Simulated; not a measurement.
## C2H4CuF: single-point calculation

The run: single-point calculation of C2H4CuF (Cu(C2H4)F). Method and program: RHF/STO-3G.

The geometry comes from this level: B3LYP-D4/def2-SVP.

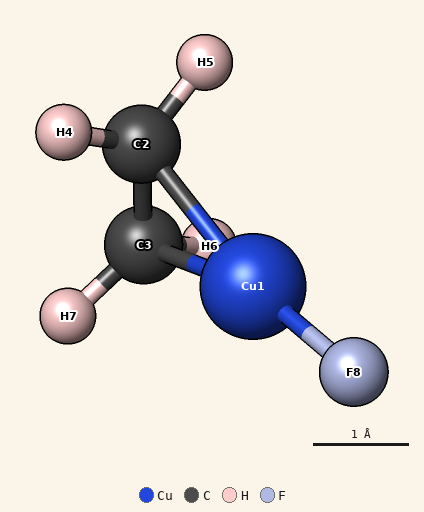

The structure (ball-and-stick view, seen at a tilt; atoms are numbered from 1 in the order of the input). Sticks mark near contacts. Bond lengths as drawn: Cu–F 1.76 Å, C–C 1.38 Å, C–Cu 2.04 to 2.05 Å and C–H 1.10 Å.

## Input file
```yaml
crystal:
  periodic: [false, false, false]
  atoms:
    - {symbol: Cu, position_ang: [-0.006502, 0.010154, -1.280489]}
    - {symbol: C, position_ang: [-0.390139, 0.565044, 0.652780]}
    - {symbol: C, position_ang: [0.391350, -0.567271, 0.639784]}
    - {symbol: H, position_ang: [0.053647, 1.559463, 0.769322]}
    - {symbol: H, position_ang: [-1.477338, 0.502724, 0.768984]}
    - {symbol: H, position_ang: [-0.050506, -1.564051, 0.742970]}
    - {symbol: H, position_ang: [1.479949, -0.507720, 0.743730]}
    - {symbol: F, position_ang: [-0.000461, 0.001667, -3.037092]}
basis:
  gaussian: {orbitals: STO-3G}
hamiltonian: {xc: hf}
scf: {omitted_lower_state_checks: [starts]}
output: {orbitals: {seedname: orbitals}}
```

Launch command:
```bash
dft run in.yaml --threads 2 --pin off --events-out ev --progress --plain --max-ram 4352MiB
```

## The program's output
```
Functional definition: HF
  name "HF"
  cite "Fock, Z. Phys. 61, 126 (1930) doi:10.1007/BF01340294"
  parent pbe
  exchange = exact_x
  correlation = 0
these checks for a lower state are left out or cut short: starts
420 factors; integrals over basis functions are off by at most 5.1e-4 eV
mean field evaluation 1: about -48566.4091 eV, gradient 2.4e2 eV
mean field evaluation 2: about -48569.0422 eV, gradient 2.4e2 eV
mean field evaluation 4: about -48810.4777 eV, gradient 8.0e1 eV
mean field evaluation 8: about -48840.0024 eV, gradient 4.5e1 eV
mean field evaluation 16: about -48853.7162 eV, gradient 3.9e0 eV
mean field evaluation 32: about -48854.5694 eV, gradient 3.5e-6 eV
a density is far from that of the atoms, so the factors are made again for it
449 factors; integrals over basis functions are off by at most 3.1e-5 eV
mean field -48854.57106892 eV, -1795.3723719651 hartree, gradient 8.3e-6 eV, S^2 0.000000; 0 other end points of the search recorded, 0 dependent functions left out
reference -48854.57106892 eV, -1795.3723719651 hartree; 27, 27 occupied and 10, 10 virtual orbitals, 449 factors
Total energy: -48854.57106892 eV, -1795.3723719651 hartree
Checks for a lower state left out: starts
```

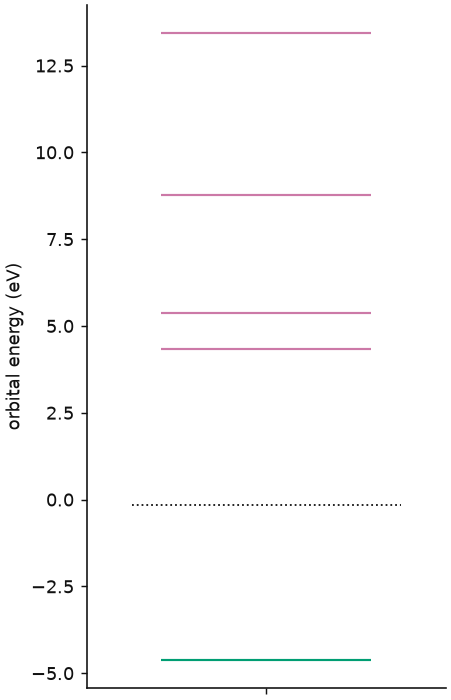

Orbital energies near the frontier; the dotted line parts filled from empty levels, and levels within 0.02 eV of each other stand side by side. Highest filled −4.63 eV, lowest empty 4.33 eV, 8.96 eV apart.

## Results in brief

```json
{"quantity": "outcome", "value": "converged"}
{"quantity": "total energy", "value": "−48854.5711 eV"}
{"quantity": "SCF solution under orbital rotations", "value": "stable"}
{"quantity": "HOMO", "value": "−4.63 eV"}
{"quantity": "LUMO", "value": "4.33 eV"}
{"quantity": "hardware", "value": "2 threads of Arm Neoverse V1, 23 GiB of memory available, shared host"}
{"quantity": "wall time", "value": "0.55 s (CPU time 0.84 s)"}
{"quantity": "peak memory", "value": "0.12 GiB"}
```
